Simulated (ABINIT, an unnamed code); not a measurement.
# Dysprosium: heat capacity C_V against temperature, fitted and tested on a withheld row

System: Dysprosium, 2 Dy in the cell, space group P6_3/mmc. Cell as run: a = 3.602, b = 3.602, c = 5.638 Å, angles 90.0, 90.0, 120.0°, 2 atoms.

Method: DFT PBE, scalar-relativistic, plane waves, PseudoDojo norm-conserving, 4f in core pseudopotentials (ABINIT 10.8.3). Settings shared by all rows: cutoff 19 Ha, 9×9×6 k-mesh, nonlocal form Legendre, Gaussian occupations, smearing width 0.01 Ha, 3×3×2 q-mesh, DOS mesh 14×14×8. The files freeze the 4f shell of Dy into the core, so its moment is left out. The base run prints -1.7 GPa, mostly the error of a finite basis; the relaxation, with a smoothed and higher cutoff, had brought the cell to rest. An error of this size shows a cutoff that is short for these files. These are harmonic frequencies at zero temperature: anharmonic shifts and linewidths and thermal expansion are left out. Spin-orbit coupling is left out, which can matter for the heavy elements here. The 4f electrons are frozen in the core as for a trivalent ion, so their moments and any magnetic order are left out. Electron-phonon sums were run after this but are left out, since no second program bore their λ out within 30 %; a λ that a log prints is not taken as a result. The cutoff lies under the value recommended for these files.

Harmonic thermodynamic functions per atom, summed over the density of states scaled to three modes an atom; melting is ignored.

The table, with one value held back:

| temperature (K) | heat capacity C_V (J/mol-atom/K) |
| --- | --- |
| 0 | 0.00 |
| 50 | 16.84 |
| 100 | 22.45 |
| 200 | 24.28 |
| 300 | ? |
| 400 | 24.78 |
| 500 | 24.84 |
| 600 | 24.87 |
| 700 | 24.89 |
| 800 | 24.90 |
| 900 | 24.91 |
| 1000 | 24.92 |

**Question.** Fit the rows given and predict the heat capacity C_V at temperature = 300 K.

**Law.** At high temperature the harmonic heat capacity approaches 3R as C_V = 3R (1 − Θ²/20T² + b/T⁴), a parabola in 1/T², with Θ the second-moment Debye temperature. Only rows above 0.85 × 3R are used. In symbols, C_V = c0 + c1 w + c2 w², w = 10⁴/T², with heat capacity C_V in J/mol-atom/K.

**Fit.** Least squares on 9 rows gives c0 = 24.9456, c1 = -2.7122 and c2 = 0.2166.

```csv
temperature (K),w,computed,fit,computed − fit
100,1,22.45,22.450,0.000
200,0.25,24.28,24.281,-0.001
400,0.0625,24.78,24.777,0.003
500,0.04,24.84,24.837,0.003
600,0.027778,24.87,24.870,0.000
700,0.020408,24.89,24.890,0.000
800,0.015625,24.90,24.903,-0.003
900,0.012346,24.91,24.912,-0.002
1000,0.01,24.92,24.918,0.002
```

The intercept, 24.95, stands against 3R = 24.94 J/(mol K). From the linear term, Θ = √(−20 × 10⁴ c1 / c0) = 147 K.

**Prediction.** At temperature = 300 K, w = 0.11111, so the law predicts 24.647 J/mol-atom/K. The computed value is 24.65 J/mol-atom/K, within one unit of its last digit of the prediction. The row lies between fitted rows, so this is an interpolation. The miss is of the size of the rounding of the printed values.

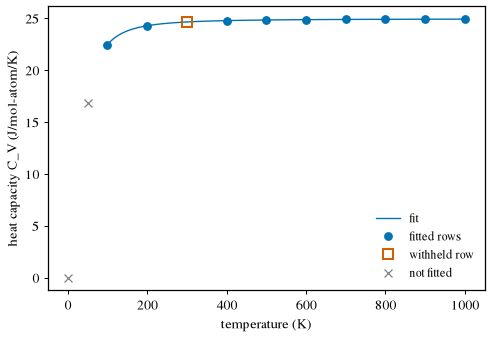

The rows, the fitted law and the withheld row.

Wall times in the study that this comes from, which may hold more runs than are used here (ABINIT, PBE, Dy, 2 atoms, k-mesh 9×9×6, cutoff 19 Ha), on shared hosts:

| run | q-mesh | hardware | wall time |
| --- | --- | --- | --- |
| single point | – | 4 MPI ranks of Intel Xeon Platinum 8488C (Sapphire Rapids) | 17 s |
| phonons by linear response | 3×3×2 | 4 MPI ranks of Intel Xeon Platinum 8488C (Sapphire Rapids) | 25 min |
| phonon density of states | 3×3×2 | 1 thread of Intel Xeon Platinum 8488C (Sapphire Rapids) | 1.1 s |

Each time is that of one step. Some steps read the files of earlier runs, which need not all be listed here.

[Host names and launcher messages were left out of these logs when they were recorded.]

[Logs are printed without paths, hosts, clocks, repeated set-up lines and the standing remarks that a program may print on its own settings, such as how far it seeks lower states.]

[Hosts, paths, dates, database ids (printed as entryN), source tags and the programs' standing remarks are cut or masked in the printed files.]
